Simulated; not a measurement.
# Geometry relaxation of C3H13FOSi (part 1 of 2)

C3H13FOSi, computed with RKS PBE0-D4/def2-SVP.

The input holds or restrains some coordinates. Figures and captions count atoms from 1; the log counts them from 0 in places.

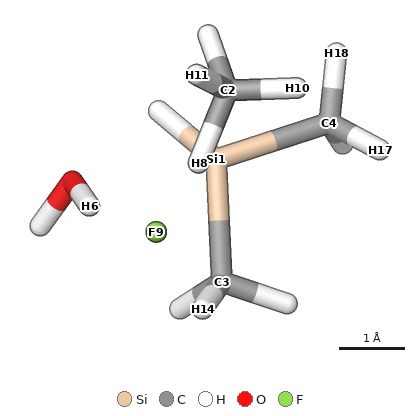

Fig. 1: The starting structure (stick view, seen at a tilt; atoms are numbered from 1 in the order of the input).

## Input
```yaml
crystal:
  periodic: [false, false, false]
  atoms:
    - {symbol: Si, position_ang: [-0.472900, 0.090200, -0.491300]}
    - {symbol: C, position_ang: [1.731800, -0.033700, -0.387000]}
    - {symbol: C, position_ang: [-1.474300, -0.283600, 1.078000]}
    - {symbol: C, position_ang: [-0.551900, -1.525700, -1.518800]}
    - {symbol: H, position_ang: [-0.846200, 1.133100, -1.444500]}
    - {symbol: H, position_ang: [0.494500, 1.828000, 1.307300]}
    - {symbol: O, position_ang: [-0.060100, 2.194800, 0.564600]}
    - {symbol: H, position_ang: [1.332300, 0.228000, 0.753200]}
    - {symbol: F, position_ang: [1.220700, 0.681100, 2.051200]}
    - {symbol: H, position_ang: [1.926600, -1.094900, -0.500700]}
    - {symbol: H, position_ang: [2.658400, 0.424600, -0.005900]}
    - {symbol: H, position_ang: [1.677400, 0.428400, -1.371100]}
    - {symbol: H, position_ang: [-2.363200, 0.337000, 1.124800]}
    - {symbol: H, position_ang: [-0.902300, -0.105900, 1.981800]}
    - {symbol: H, position_ang: [-1.798400, -1.319200, 1.090600]}
    - {symbol: H, position_ang: [-1.577100, -1.720600, -1.820400]}
    - {symbol: H, position_ang: [-0.217000, -2.395800, -0.961500]}
    - {symbol: H, position_ang: [0.039800, -1.473400, -2.427800]}
    - {symbol: H, position_ang: [-0.818200, 2.607700, 0.977500]}
basis:
  gaussian: {orbitals: def2-SVP}
hamiltonian: {xc: pbe0, dispersion: d4}
relax: {f_tol: 0.04, max_steps: 150, escape_saddle: false, constraints: [{distance: [0, 6]}, {distance: [5, 8]}, {distance: [1, 7]}, {distance: [0, 1]}, {distance: [5, 6]}, {distance: [7, 8]}]}
```

Hardware: 4 CPU threads, shared host.

Command:
```bash
dft run in.yaml --threads 4 --pin off --events-out ev --progress --plain --max-ram 46080MiB --backend cuda --devices 0, --max-vram 37GiB
```

## Log
```
Functional definition: PBE0
  name "PBE0"
  cite "Adamo & Barone, J. Chem. Phys. 110, 6158 (1999) doi:10.1063/1.478522"
  cite "Perdew, Burke & Ernzerhof, Phys. Rev. Lett. 77, 3865 (1996) doi:10.1103/PhysRevLett.77.3865"
  parent pbe
  parameter a = 0.25
  parameter kappa = 0.804
  parameter beta = 0.06672455060314922
  exchange = (1 - a)*pbe_x(kappa = kappa, mu = beta*pi^2/3) + a*exact_x
  correlation = pbe_c(beta = beta)
1662 factors; integrals over basis functions are off by at most 4.3e-4 eV
mean field evaluation 1: about -15929.6317 eV, gradient 7.9e1 eV
mean field evaluation 2: about -15924.8656 eV, gradient 9.3e1 eV
mean field evaluation 4: about -15942.7855 eV, gradient 3.1e0 eV
mean field evaluation 8: about -15942.8246 eV, gradient 5.2e-2 eV
mean field evaluation 16: about -15942.8246 eV, gradient 1.1e-5 eV
mean field -15942.82463017 eV, -585.8879987240 hartree, gradient 1.1e-5 eV, S^2 0.000000; 0 other end points of the search recorded, 0 dependent functions left out
the calculation of the forces begins
reference -15942.82466074 eV, -585.8879998473 hartree; 31, 31 occupied and 122, 122 virtual orbitals, 1662 factors
relax step   1: F+E_penalty+E_count = -15943.16039362 eV  Δ(F+E_penalty+E_count) = +0.000e0 eV  max|allowed force component| = 6.857e-1 eV/Å  Δτ_max = 0.0000 Å  (26 SCF iters, accepted)
  distance Si 0 - O 6 held at 2.390538 Å   reaction = -1.1616e-1 eV/Å
  distance H 5 - F 8 held at 1.547945 Å   reaction = +3.6872e-1 eV/Å
  distance C 1 - H 7 held at 1.236181 Å   reaction = -6.4701e-1 eV/Å
  distance Si 0 - C 1 held at 2.210641 Å   reaction = +5.8067e-1 eV/Å
  distance H 5 - O 6 held at 0.996858 Å   reaction = -2.0329e-1 eV/Å
  distance H 7 - F 8 held at 1.379333 Å   reaction = +1.1307e0 eV/Å
these checks for a lower state are left out or cut short: starts, cluster_reference, orbital_swaps, neighbouring_geometries, increment
1662 factors; integrals over basis functions are off by at most 5.8e-4 eV
mean field -15942.95222817 eV, -585.8926878641 hartree, gradient 1.5e-5 eV, S^2 0.000000; 0 other end points of the search recorded, 0 dependent functions left out
[... from here on the field's lines of each further geometry are left out, up to the last ...]
relax step   2: F+E_penalty+E_count = -15943.29152137 eV  Δ(F+E_penalty+E_count) = -1.311e-1 eV  max|allowed force component| = 7.462e-1 eV/Å  Δτ_max = 0.1707 Å  (29 SCF iters, accepted)
relax step   3: F+E_penalty+E_count = -15943.32372994 eV  Δ(F+E_penalty+E_count) = -3.221e-2 eV  max|allowed force component| = 4.718e-1 eV/Å  Δτ_max = 0.0952 Å  (29 SCF iters, accepted)
relax step   4: F+E_penalty+E_count = -15943.30210475 eV  Δ(F+E_penalty+E_count) = +2.163e-2 eV  max|allowed force component| = 4.710e-1 eV/Å  Δτ_max = 0.2000 Å  (28 SCF iters, rejected (line search))
relax step   5: F+E_penalty+E_count = -15943.34496613 eV  Δ(F+E_penalty+E_count) = -2.124e-2 eV  max|allowed force component| = 1.115e-1 eV/Å  Δτ_max = 0.0975 Å  (28 SCF iters, accepted)
relax step   6: F+E_penalty+E_count = -15943.35299891 eV  Δ(F+E_penalty+E_count) = -8.033e-3 eV  max|allowed force component| = 1.520e-1 eV/Å  Δτ_max = 0.0992 Å  (28 SCF iters, accepted)
relax step   7: F+E_penalty+E_count = -15943.35893853 eV  Δ(F+E_penalty+E_count) = -5.940e-3 eV  max|allowed force component| = 1.177e-1 eV/Å  Δτ_max = 0.1124 Å  (28 SCF iters, accepted)
relax step   8: F+E_penalty+E_count = -15943.36288269 eV  Δ(F+E_penalty+E_count) = -3.944e-3 eV  max|allowed force component| = 1.121e-1 eV/Å  Δτ_max = 0.0802 Å  (28 SCF iters, accepted)
relax step   9: F+E_penalty+E_count = -15943.36584048 eV  Δ(F+E_penalty+E_count) = -2.958e-3 eV  max|allowed force component| = 6.873e-2 eV/Å  Δτ_max = 0.0750 Å  (29 SCF iters, accepted)
relax step  10: F+E_penalty+E_count = -15943.36773862 eV  Δ(F+E_penalty+E_count) = -1.898e-3 eV  max|allowed force component| = 7.424e-2 eV/Å  Δτ_max = 0.0558 Å  (28 SCF iters, accepted)
relax step  11: F+E_penalty+E_count = -15943.37010416 eV  Δ(F+E_penalty+E_count) = -2.366e-3 eV  max|allowed force component| = 7.802e-2 eV/Å  Δτ_max = 0.0982 Å  (29 SCF iters, accepted)
relax step  12: F+E_penalty+E_count = -15943.37276173 eV  Δ(F+E_penalty+E_count) = -2.658e-3 eV  max|allowed force component| = 2.107e-1 eV/Å  Δτ_max = 0.1344 Å  (29 SCF iters, accepted)
relax step  13: F+E_penalty+E_count = -15943.37912414 eV  Δ(F+E_penalty+E_count) = -6.362e-3 eV  max|allowed force component| = 3.313e-1 eV/Å  Δτ_max = 0.1191 Å  (29 SCF iters, accepted)
relax step  14: F+E_penalty+E_count = -15943.40675160 eV  Δ(F+E_penalty+E_count) = -2.763e-2 eV  max|allowed force component| = 4.780e-1 eV/Å  Δτ_max = 0.1924 Å  (30 SCF iters, accepted)
relax step  15: F+E_penalty+E_count = -15943.47160176 eV  Δ(F+E_penalty+E_count) = -6.485e-2 eV  max|allowed force component| = 6.798e-1 eV/Å  Δτ_max = 0.1994 Å  (29 SCF iters, accepted)
relax step  16: F+E_penalty+E_count = -15943.56372146 eV  Δ(F+E_penalty+E_count) = -9.212e-2 eV  max|allowed force component| = 4.340e-1 eV/Å  Δτ_max = 0.1156 Å  (29 SCF iters, accepted)
relax step  17: F+E_penalty+E_count = -15943.67469373 eV  Δ(F+E_penalty+E_count) = -1.110e-1 eV  max|allowed force component| = 3.800e-1 eV/Å  Δτ_max = 0.1978 Å  (29 SCF iters, accepted)
relax step  18: F+E_penalty+E_count = -15943.68855152 eV  Δ(F+E_penalty+E_count) = -1.386e-2 eV  max|allowed force component| = 2.408e-1 eV/Å  Δτ_max = 0.1094 Å  (28 SCF iters, accepted)
relax step  19: F+E_penalty+E_count = -15943.64254601 eV  Δ(F+E_penalty+E_count) = +4.601e-2 eV  max|allowed force component| = 8.323e-1 eV/Å  Δτ_max = 0.1999 Å  (27 SCF iters, rejected (line search))
relax step  20: F+E_penalty+E_count = -15943.70620457 eV  Δ(F+E_penalty+E_count) = -1.765e-2 eV  max|allowed force component| = 7.179e-2 eV/Å  Δτ_max = 0.0992 Å  (28 SCF iters, accepted)
relax step  21: F+E_penalty+E_count = -15943.71419533 eV  Δ(F+E_penalty+E_count) = -7.991e-3 eV  max|allowed force component| = 9.098e-2 eV/Å  Δτ_max = 0.1000 Å  (28 SCF iters, accepted)
relax step  22: F+E_penalty+E_count = -15943.71888966 eV  Δ(F+E_penalty+E_count) = -4.694e-3 eV  max|allowed force component| = 3.281e-1 eV/Å  Δτ_max = 0.1463 Å  (26 SCF iters, accepted)
relax step  23: F+E_penalty+E_count = -15943.72832789 eV  Δ(F+E_penalty+E_count) = -9.438e-3 eV  max|allowed force component| = 1.499e-1 eV/Å  Δτ_max = 0.0240 Å  (28 SCF iters, accepted)
relax step  24: F+E_penalty+E_count = -15943.75050513 eV  Δ(F+E_penalty+E_count) = -2.218e-2 eV  max|allowed force component| = 1.556e-1 eV/Å  Δτ_max = 0.2000 Å  (27 SCF iters, accepted)
relax step  25: F+E_penalty+E_count = -15943.75478080 eV  Δ(F+E_penalty+E_count) = -4.276e-3 eV  max|allowed force component| = 7.524e-1 eV/Å  Δτ_max = 0.1943 Å  (27 SCF iters, accepted)
relax step  26: F+E_penalty+E_count = -15943.77130582 eV  Δ(F+E_penalty+E_count) = -1.653e-2 eV  max|allowed force component| = 3.448e-1 eV/Å  Δτ_max = 0.1999 Å  (27 SCF iters, accepted)
relax step  27: F+E_penalty+E_count = -15943.74571605 eV  Δ(F+E_penalty+E_count) = +2.559e-2 eV  max|allowed force component| = 5.851e-1 eV/Å  Δτ_max = 0.1787 Å  (28 SCF iters, rejected (line search))
relax step  28: F+E_penalty+E_count = -15943.80446915 eV  Δ(F+E_penalty+E_count) = -3.316e-2 eV  max|allowed force component| = 1.261e-1 eV/Å  Δτ_max = 0.0848 Å  (28 SCF iters, accepted)
relax step  29: F+E_penalty+E_count = -15943.80821409 eV  Δ(F+E_penalty+E_count) = -3.745e-3 eV  max|allowed force component| = 4.492e-2 eV/Å  Δτ_max = 0.0724 Å  (28 SCF iters, accepted)
the calculation of the forces begins
reference -15943.46176647 eV, -585.9114130514 hartree; 31, 31 occupied and 122, 122 virtual orbitals, 1662 factors
relax step  30: F+E_penalty+E_count = -15943.80940903 eV  Δ(F+E_penalty+E_count) = -1.195e-3 eV  max|allowed force component| = 2.961e-2 eV/Å  Δτ_max = 0.0219 Å  (28 SCF iters, accepted)
  distance Si 0 - O 6 held at 2.390538 Å   reaction = -3.0252e-1 eV/Å
  distance H 5 - F 8 held at 1.547945 Å   reaction = -7.6285e-1 eV/Å
  distance C 1 - H 7 held at 1.236181 Å   reaction = +1.6501e0 eV/Å
  distance Si 0 - C 1 held at 2.210641 Å   reaction = -2.0461e0 eV/Å
  distance H 5 - O 6 held at 0.996858 Å   reaction = +4.6971e-1 eV/Å
  distance H 7 - F 8 held at 1.379333 Å   reaction = -1.4908e0 eV/Å
1662 factors; integrals over basis functions are off by at most 7.3e-4 eV
mean field evaluation 224: about -15943.2762 eV, gradient 1.0e1 eV
```

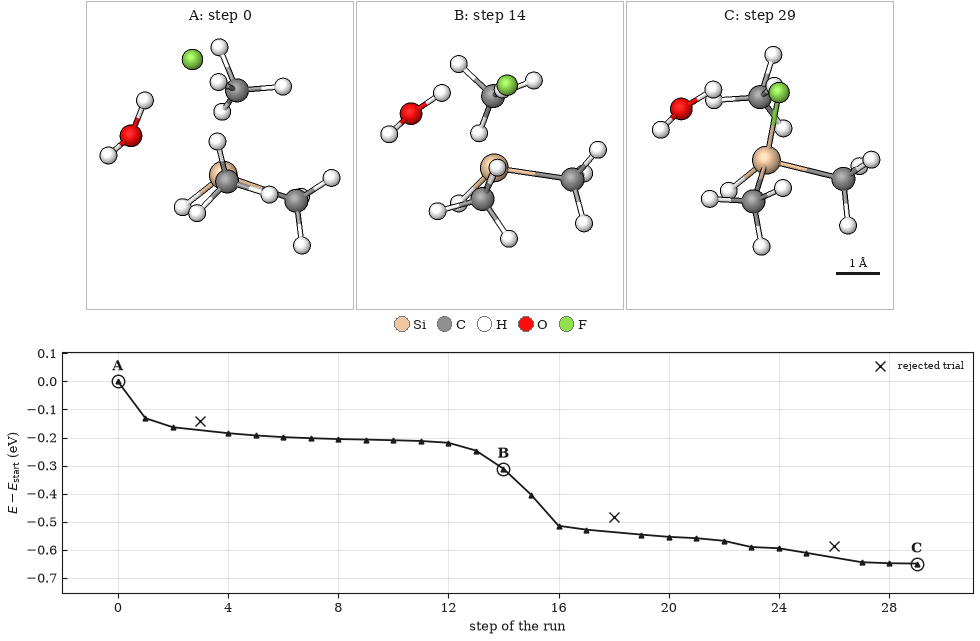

Fig. 2: Frames of the restrained relaxation (ball-and-stick view, seen at a tilt) above the curves, on which the letters mark them (the first geometry is step 0 here and step 1 in the log).

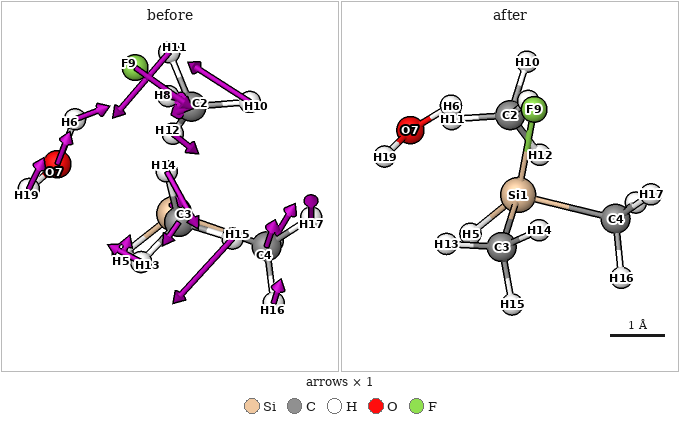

Fig. 3: Before (left) and after (right) the restrained relaxation, at one scale (ball-and-stick view, seen at a tilt). The pink arrows give the displacements, at true length. The atom that moves furthest after the best rigid fit is H15 (1.77 Å). Largest moves by element: H 1.77 Å, F 1.36 Å, O 0.75 Å, C 0.71 Å, Si 0.41 Å. Among the contacts that change: Si1–F9 3.112 → 1.841 Å, Si1–H5 1.461 → 1.493 Å, Si1–C4 1.917 → 1.893 Å, C2–H10 1.085 → 1.108 Å. New bonds form: Si1–F9 (3.11 → 1.84 Å). Among the angles that change: H8–C2–H11 82.2° → 113.4°, C3–Si1–H5 123.0° → 102.1°, H8–C2–H10 111.2° → 93.7°. The energy falls by 0.649 eV in 29 geometry steps. Largest force component: 0.69 eV/Å at the start, 0.03 eV/Å at the end. The line search rejected the trial steps at points 3, 18, 26 (counted from 0) and went back. (Atoms are counted from 1 in the order of the input.)

The PBE0-D4/def2-SVP run behind this (19 atoms in its input) took 68 s on one NVIDIA H100 GPU, with 4 threads of AMD EPYC 7R13. The machine and GPU were shared, so the time is rough. The program was a development build.
